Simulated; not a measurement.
# Ca₅Si₃ seen along its three axes

Ca₅Si₃ in the tetragonal space group I4/mcm; a = 7.635 Å and c = 14.774 Å. Cell and atoms were relaxed with PBE.

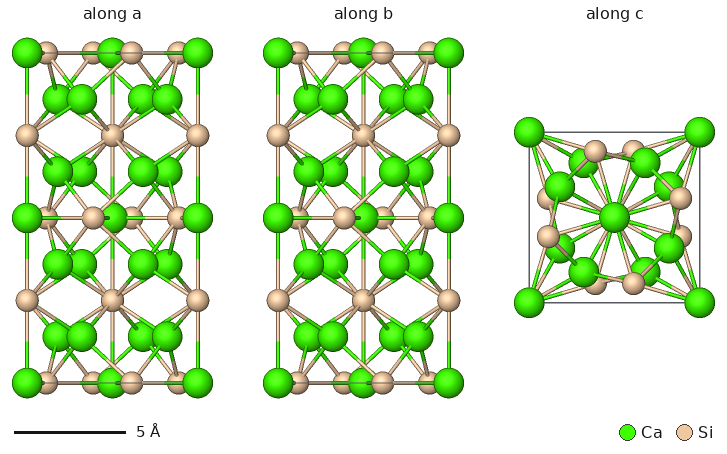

Down c the outline of the cell is a square, 7.63 Å on a side. The other two views show the cell's height c = 14.77 Å.

Atoms that lie behind one another merge in such a view: the 53 balls drawn show at 43 places down a, 43 places down b and 21 places down c.

Whether Ca₅Si₃ takes this structure at room conditions isn't tested here.

Run time: 1.9 min on 1 thread of AMD EPYC 9R45 (Zen 5), shared host (cell relaxation, PBE, Ca5Si3, 16 atoms, k-mesh 7×7×7, cutoff 420 eV).
